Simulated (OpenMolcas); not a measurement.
# Run report: GeF2 (charge −1), single-point calculation

GeF2, charge −1, multiplicity 2, computed with M06-2X/def2-SVPD, UKS (OpenMolcas 26.06).

The geometry is that of the parent species in another charge or spin state. The geometry comes from this level: PBE0-D4/def2-TZVP.

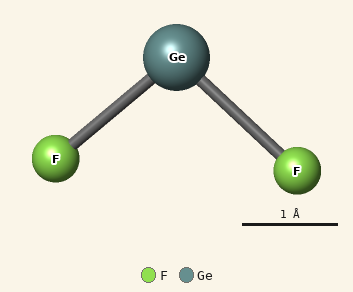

The structure as given in the input (ball-and-stick view, seen at a tilt). Sticks mark near contacts. Bond lengths as drawn: F–Ge 1.74 Å.

**Key numbers**

- outcome: converged
- total energy: −2276.321058 hartree
- basis functions: 84
- ⟨S²⟩: 0.759
- hardware: 1 thread of Arm Neoverse V1, 24 GiB of memory available, shared host
- wall time: 12 s
- peak memory: 0.46 GiB

**The input**
```
&GATEWAY
 BASLIB=$CurrDir
 COORD
 3
 bohr
 F     -1.27726589    -2.08210024    -0.94013875
 Ge     1.20470040    -0.55784715     0.60509031
 F      0.05215644     2.51730417     0.31010406
 BASIS=def2-SVPD
 GROUP=NoSym

&SEWARD
 GRIDINPUT
 Grid=Fine
 End of Grid

&SCF
 UHF
 CHARGE=-1
 SPIN=2
 KSDFT=M062X
 PRORBITALS=1 1
```

Launch command:
```bash
export MOLCAS_MEM=1860
pymolcas job.input > job.log
```

**Output**
```
--- Start Module: gateway ---

                                              &GATEWAY

                       available to each process: 1.9 GB of memory, 1 thread

 Basis Set     1 Label: F.DEF2-SVPD
 Basis set is read from library:.
 basistype.tbl is not found

 Basis Set     2 Label: GE.DEF2-SVPD
 Basis set is read from library:.
 basistype.tbl is not found

 Basis Set     3 Label: F.DEF2-SVPD
 Basis set is read from library:.
 basistype.tbl is not found

++    Symmetry information:
      ---------------------

                    Character Table for C1

                             E
                    a        1  x, y, xy, Rz, z, xz, Ry, yz, Rx, I
--

++    Basis set information:
      ----------------------

      Basis set label: F.DEF2-SVPD.........

      Electronic valence basis set:
      ------------------
      Associated Effective Charge   9.000000 au
      Associated Actual Charge      9.000000 au
      Nuclear Model: Point charge

      Shell  nPrim  nBasis  Cartesian Spherical Contaminant
         s       8       4        X
         p       5       3        X
         d       2       2                 X

      Basis set label: GE.DEF2-SVPD.........

      Electronic valence basis set:
      ------------------
      Associated Effective Charge  32.000000 au
      Associated Actual Charge     32.000000 au
      Nuclear Model: Point charge

      Shell  nPrim  nBasis  Cartesian Spherical Contaminant
         s      15       6        X
         p      10       4        X
         d       7       4                 X

      Basis set label: F.DEF2-SVPD.........

      Electronic valence basis set:
      ------------------
      Associated Effective Charge   9.000000 au
      Associated Actual Charge      9.000000 au
      Nuclear Model: Point charge

      Shell  nPrim  nBasis  Cartesian Spherical Contaminant
         s       8       4        X
         p       5       3        X
         d       2       2                 X
--

++    Molecular structure info:
      -------------------------

                    ************************************************
                    **** Cartesian Coordinates / bohr, angstrom ****
                    ************************************************

     Center  Label                x              y              z                     x              y              z
        1      F1              -1.277266      -2.082100      -0.940139             -0.675900      -1.101800      -0.497500
        2      GE2              1.204700      -0.557847       0.605090              0.637500      -0.295200       0.320200
        3      F3               0.052156       2.517304       0.310104              0.027600       1.332100       0.164100

                    ***************************************
                    *    InterNuclear Distances / bohr    *
                    ***************************************

               1 F1            2 GE2           3 F3
    1 F1       0.000000
    2 GE2      3.297156        0.000000
    3 F3       4.948231        3.297261        0.000000

                    *******************************************
                    *    InterNuclear Distances / angstrom    *
                    *******************************************

               1 F1            2 GE2           3 F3
    1 F1       0.000000
    2 GE2      1.744780        0.000000
    3 F3       2.618491        1.744835        0.000000
--

            Nuclear Potential Energy            191.06271776 au

--- Stop Module: gateway /rc=_RC_ALL_IS_WELL_ ---

--- Start Module: seward ---

                                              &SEWARD

                       available to each process: 1.9 GB of memory, 1 thread

               SEWARD will generate:
                  Multipole Moment integrals up to order  2
                  Kinetic Energy integrals
                  Nuclear Attraction integrals (point charge)
                  One-Electron Hamiltonian integrals
                  Velocity integrals
                  Orbital angular momentum around (  0.5877  -0.2946   0.2927 )
                  Velocity quadrupole around (  0.5877  -0.2946   0.2927 )
                  Two-Electron Repulsion integrals

                   Integrals are discarded if absolute value <: 1.00E-14
                   Integral cutoff threshold is set to       <: 1.00E-16

            Nuclear Potential Energy            191.06271776 au

      Basis set specifications :
      Symmetry species         a
      Basis functions           84

--- Stop Module: seward /rc=_RC_ALL_IS_WELL_ ---
--- Module seward spent 2 seconds ---

--- Start Module: scf ---

                                                &SCF

                       available to each process: 1.9 GB of memory, 1 thread

++    Input section:
      --------------

      Header of the integral files:

      Cartesian coordinates in angstrom:
      -----------------------------------------------------
      No.  Label        X            Y            Z
      -----------------------------------------------------
       1   F1        -0.67590000  -1.10180000  -0.49750000
       2   GE2        0.63750000  -0.29520000   0.32020000
       3   F3         0.02760000   1.33210000   0.16410000
      -----------------------------------------------------
      Nuclear repulsion energy =  191.06271776
--

++    Orbital specifications:
      -----------------------

      Symmetry species               1
                                     a
      Frozen orbitals                0
      Start temperature = 0.500
      End temperature   = 0.010
      Temperature Factor= 0.460
      Deleted orbitals               0
      Total number of orbitals      84
      Number of basis functions     84
--

      Molecular charge                          -1.000

      Numerical integration parameters
      --------------------------------
      Radial quadrature type:                         MHL
      Size of radial grid:                            75
      Lebedev angular grid:                           29
      Angular grid pruned with the crowding factor:  3.00E+00
                                 and fading factor:  6.00E+00
      Screening threshold for integral computation:   1.00E-11
      Radial quadrature accuracy:                     1.00E-25
      Maximum batch size:                             128
      AO values are stored on disk
      The same grid will be used for all iterations.

      DFT functional specifications
      -----------------------------
      Using Libxc version: 6.2.2
      Please cite the following reference:
      S. Lehtola, C. Steigemann, M. J.T. Oliveira, and M. A.L. Marques.,  SoftwareX 7, 1–5 (2018) doi:10.1016/j.softx.2017.11.002

      * Minnesota M06-2X hybrid exchange functional
        - Y. Zhao and D. G. Truhlar.,  Theor. Chem. Acc. 120, 215 (2008) doi:10.1007/s00214-007-0310-x
      * Minnesota M06-2X correlation functional
        - Y. Zhao and D. G. Truhlar.,  Theor. Chem. Acc. 120, 215 (2008) doi:10.1007/s00214-007-0310-x

++    Optimization specifications:
      ----------------------------

      SCF Algorithm: Conventional USCF
      D(i)-D(i-1) density differences are used
      Number of density matrices in core                 5
      Maximum number of NDDO SCF iterations            400
      Maximum number of HF SCF iterations              400
      Threshold for SCF energy change             1.00E-09
      Threshold for density matrix                1.00E-04
      Threshold for Fock matrix                   1.50E-04
      Threshold for linear dependence             1.00E-09
      Threshold at which DIIS is turned on        1.50E-01
      Maximum depth in the DIIS procedure                5
      Maximum depth in the BFGS Hessian update          30
      Threshold at which QNR/C2DIIS is turned on  7.50E-02
      Threshold for Norm(delta) (QNR/C2DIIS)      1.00E-03
      All orbitals punched on: UHFORB
--

      Input vectors read from INPORB
      Orbital file label: *Guess orbitals

++ Convergence information
                               UHF M062X      iterations: Energy and convergence statistics

Iter     Tot. M062X      One-elec.       Two-elec.     Energy      Max Dij or  Max Fij      DNorm      TNorm      AccCon     Time
         Energy          Energy          Energy        Change      Delta Norm                                                in Sec.

 The total and one-electron energies are shifted by a value of      2000. a.u.

   1  -274.066374481 -1608.998390683  1143.869298445   0.00E+00    1.53E-01*   3.14E+00*    1.17E+01   3.37E+02   None         1.
   2  -272.718812341 -1579.732900652  1115.951370555   1.35E+00*   1.53E-01*   1.75E-13     1.08E+02   3.33E+02   EDIIS        1.
   3  -275.486937736 -1608.285354623  1141.735699131  -2.77E+00*   2.64E-01*   1.55E-01*    3.06E+01   3.36E+02   EDIIS        1.
   4  -276.029942834 -1613.170524006  1146.077863415  -5.43E-01*   2.82E-01*   1.66E-01*    3.00E+01   3.37E+02   EDIIS        1.
   5  -276.151394076 -1616.602453461  1149.388341629  -1.21E-01*   1.13E-01*   1.24E-01*    3.06E+00   3.37E+02   EDIIS        1.
   6  -276.268090588 -1612.820250907  1145.489442562  -1.17E-01*   1.04E-01*   6.21E-02*    2.75E+00   3.37E+02   EDIIS        1.
   7  -276.302910851 -1615.697970265  1148.332341658  -3.48E-02*   2.61E-02*   4.21E-02*    6.57E-01   3.37E+02   EDIIS        1.
   8  -276.318654631 -1614.313004191  1146.931631803  -1.57E-02*   3.15E-02*   1.59E-02*    1.93E-01   3.37E+02   EDIIS        1.
   9  -276.319135412 -1614.990430363  1147.608577195  -4.81E-04*   5.38E-03*   8.70E-03*    1.43E-01   3.37E+02   EDIIS        1.

       Fermi aufbau procedure completed!
      nOcc(alpha)=   26
      nOcc(beta) =   25

  10  -276.321047273 -1614.663679815  1147.279914784  -1.91E-03*   1.69E-03*   6.37E-04*    2.37E-02   3.37E+02   c2DIIS       1.
  11  -276.321057291 -1614.686647985  1147.302872938  -1.00E-05*   1.54E-03*   1.28E-04     8.63E-03   3.37E+02   QNRc2DIIS    1.
  12  -276.321057777 -1614.683778335  1147.300002802  -4.86E-07*   1.56E-03*   9.21E-05     3.44E-03   3.37E+02   QNRc2DIIS    1.
  13  -276.321057871 -1614.689974965  1147.306199337  -9.43E-08*   4.11E-04    7.46E-05     3.26E-03   3.37E+02   QNRc2DIIS    1.
  14  -276.321057914 -1614.686842540  1147.303066870  -4.27E-08*   6.25E-05    1.20E-05     7.19E-04   3.37E+02   QNRc2DIIS    1.
  15  -276.321057914 -1614.686128689  1147.302353018  -6.01E-10    2.30E-05    9.41E-06     1.43E-04   3.37E+02   QNRc2DIIS    1.

       Convergence after  15 Iterations
--

 *****************************************************************************************************************************
 *                                             SCF/KS-DFT Program, Final results                                             *
 *                                                       Final Results                                                       *
 *****************************************************************************************************************************

::    Total KS-DFT energy                           -2276.3210579142
      One-electron energy                           -3614.6861286890
      Two-electron energy                            1147.3023530180
      Nuclear repulsion energy                        191.0627177567
      Kinetic energy (interpolated)                  2273.0896250971
      Virial theorem                                    1.0014216038
      Total spin, S(S+1)                                0.7585274831
      Total spin, S                                     0.5042546903
      Max non-diagonal density matrix element           0.0000059089
      Max non-diagonal Fock matrix element              0.0000041901

      All orbitals with orbital energies smaller than  E(LUMO)+0.5 are printed

++    Molecular orbitals:
      -------------------

      Title: UKS-DFT orbitals (alpha)

      Molecular orbitals for symmetry species 1: a

          Orbital            1         2         3         4         5         6         7         8         9        10
          Energy         -400.7287  -50.2723  -44.8124  -44.8114  -44.8106  -25.0016  -25.0016   -6.2702   -4.4356   -4.4340
          Occ. No.          1.0000    1.0000    1.0000    1.0000    1.0000    1.0000    1.0000    1.0000    1.0000    1.0000

          Orbital           11        12        13        14        15        16        17        18        19        20
          Energy           -4.4316   -1.1882   -1.1771   -1.1696   -1.1681   -1.1662   -1.0504   -1.0237   -0.4023   -0.3204
          Occ. No.          1.0000    1.0000    1.0000    1.0000    1.0000    1.0000    1.0000    1.0000    1.0000    1.0000

          Orbital           21        22        23        24        25        26        27        28        29        30
          Energy           -0.3032   -0.2988   -0.2818   -0.2625   -0.1299    0.0317    0.2110    0.2337    0.2471    0.2732
          Occ. No.          1.0000    1.0000    1.0000    1.0000    1.0000    1.0000    0.0000    0.0000    0.0000    0.0000

          Orbital           31        32        33        34        35        36        37        38        39        40
          Energy            0.2792    0.3286    0.3298    0.3572    0.3693    0.3906    0.3950    0.4187    0.4326    0.4375
          Occ. No.          0.0000    0.0000    0.0000    0.0000    0.0000    0.0000    0.0000    0.0000    0.0000    0.0000

          Orbital           41        42        43        44
          Energy            0.5631    0.6167    0.6215    0.6453
          Occ. No.          0.0000    0.0000    0.0000    0.0000

--

      All orbitals with orbital energies smaller than  E(LUMO)+0.5 are printed

++    Molecular orbitals:
      -------------------

      Title: UKS-DFT orbitals (beta)

      Molecular orbitals for symmetry species 1: a

          Orbital            1         2         3         4         5         6         7         8         9        10
          Energy         -400.7271  -50.2715  -44.8110  -44.8103  -44.8093  -24.9997  -24.9997   -6.2682   -4.4354   -4.4315
          Occ. No.          1.0000    1.0000    1.0000    1.0000    1.0000    1.0000    1.0000    1.0000    1.0000    1.0000

          Orbital           11        12        13        14        15        16        17        18        19        20
          Energy           -4.4278   -1.1880   -1.1748   -1.1679   -1.1676   -1.1639   -1.0457   -1.0197   -0.3891   -0.3171
          Occ. No.          1.0000    1.0000    1.0000    1.0000    1.0000    1.0000    1.0000    1.0000    1.0000    1.0000

          Orbital           21        22        23        24        25        26        27        28        29        30
          Energy           -0.2962   -0.2864   -0.2673   -0.2611   -0.0992    0.1887    0.2039    0.2338    0.2507    0.2620
          Occ. No.          1.0000    1.0000    1.0000    1.0000    1.0000    0.0000    0.0000    0.0000    0.0000    0.0000

          Orbital           31        32        33        34        35        36        37        38        39        40
          Energy            0.2742    0.3001    0.3104    0.3479    0.3657    0.3959    0.3971    0.4203    0.4250    0.4276
          Occ. No.          0.0000    0.0000    0.0000    0.0000    0.0000    0.0000    0.0000    0.0000    0.0000    0.0000

          Orbital           41        42        43        44
          Energy            0.5646    0.6101    0.6181    0.6497
          Occ. No.          0.0000    0.0000    0.0000    0.0000

--

++    Molecular charges:
      ------------------

      Mulliken charges per centre and basis function type
      ---------------------------------------------------

                            F1                      GE2                     F3
                     alpha        beta       alpha        beta       alpha        beta
      1s           1.9948      1.9934      3.9372      3.9255      1.9948      1.9934
      2px          0.9273      0.9293      2.3696      2.1623      0.9718      0.9720
      2pz          0.9708      0.9620      2.7744      2.0629      0.9920      0.9823
      2py          0.9679      0.9700      2.1167      2.0984      0.9023      0.9070
      3d2+         0.0007      0.0011      1.0170      1.0103      0.0006      0.0005
      3d1+         0.0016      0.0017      1.0156      1.0038      0.0003      0.0005
      3d0          0.0007      0.0011      1.0189      1.0023      0.0004      0.0003
      3d1-         0.0004      0.0004      1.0098      1.0048      0.0012      0.0018
      3d2-         0.0010      0.0009      1.0103      1.0099      0.0019      0.0021
      Total        4.8653      4.8599     16.2694     15.2802      4.8653      4.8599
      Total              9.7252                 31.5496                  9.7252

      Charge           -0.7252                  0.4504                 -0.7252

      Total electronic charge=   51.000000

      Total            charge=   -1.000000
--

++    Molecular orbitals:
      -------------------

      Title: Natural orbitals

      Molecular orbitals for symmetry species 1: a

          Orbital            1         2         3         4         5         6         7         8         9        10
          Energy         -400.7279  -50.2710  -44.8103  -44.8111  -44.8097  -24.9845  -24.9835   -4.7969   -4.4164   -5.7867
          Occ. No.          2.0000    2.0000    2.0000    2.0000    2.0000    2.0000    2.0000    2.0000    2.0000    2.0000

          Orbital           11        12        13        14        15        16        17        18        19        20
          Energy           -1.1939   -4.4299   -1.2225   -1.1320   -0.7788   -0.7307   -0.5326   -1.1582   -0.6840   -1.1602
          Occ. No.          2.0000    2.0000    2.0000    2.0000    2.0000    2.0000    2.0000    2.0000    2.0000    2.0000

          Orbital           21        22        23        24        25        26        27        28        29        30
          Energy           -0.4084   -0.3225   -0.2830   -0.3030   -0.1550    0.1228    0.3974    0.6047    0.6201    0.4660
          Occ. No.          2.0000    2.0000    1.9999    1.9998    1.9962    1.0000    0.0038    0.0002    0.0001    0.0000

          Orbital           31        32        33        34        35        36        37        38        39        40
          Energy            0.4252    0.8503    0.8295    0.9579    0.7738    0.8673    1.5322    1.7949    1.3614    1.1826
          Occ. No.          0.0000    0.0000    0.0000    0.0000    0.0000    0.0000    0.0000    0.0000    0.0000    0.0000

          Orbital           41        42        43        44        45        46        47        48        49        50
          Energy            1.1509    1.2636    2.1255    1.2773    1.5701    1.7210    1.7310    0.8527    0.8926    0.6394
          Occ. No.          0.0000    0.0000    0.0000    0.0000    0.0000    0.0000    0.0000    0.0000    0.0000    0.0000

          Orbital           51        52        53        54        55        56        57        58        59        60
          Energy            0.6974    1.7009    0.9677    0.4743    0.7424    1.0656    1.0740    0.8590    1.1288    0.8116
          Occ. No.          0.0000    0.0000    0.0000    0.0000    0.0000    0.0000    0.0000    0.0000    0.0000    0.0000

          Orbital           61        62        63        64        65        66        67        68        69        70
          Energy            2.0852    0.8740    2.7900    3.2228    0.8483    3.5282    1.0099    1.9279    3.5862    3.6354
          Occ. No.          0.0000    0.0000    0.0000    0.0000    0.0000    0.0000    0.0000    0.0000    0.0000    0.0000

          Orbital           71        72        73        74
          Energy            1.4710    1.1532    3.5956    3.6710
          Occ. No.          0.0000    0.0000    0.0000    0.0000

--

++    Molecular properties:
      ---------------------

      Charge (e):
                      =   -1.0000
      Dipole Moment (debye):
      Origin of the operator (angstrom)=    0.3110   -0.1559    0.1549
                   X=  2.8010E-01               Y= -1.1980E-01               Z=  1.4179E-01           Total=  3.3602E-01
      Center of Charge (angstrom)
                     X=    0.25269935               Y=   -0.13094309               Z=    0.12537514
      Quadrupole Moment (debye*angstrom):
      Origin of the operator (angstrom)=    0.3110   -0.1559    0.1549
                  XX= -3.5426E+01              XY= -8.5666E-02              XZ= -1.3673E+00              YY= -3.6854E+01
                  YZ= -4.8072E-01              ZZ= -3.3786E+01
      In traceless form (debye*angstrom)
                  XX= -1.0597E-01              XY= -1.2850E-01              XZ= -2.0510E+00              YY= -2.2477E+00
                  YZ= -7.2109E-01              ZZ=  2.3537E+00
--

--- Stop Module: scf /rc=_RC_ALL_IS_WELL_ ---
--- Module scf spent 9 seconds ---

.##################.
.# Happy landing! #.
.##################.

    Timing: Wall=12.00 User=10.41 System=1.57
```
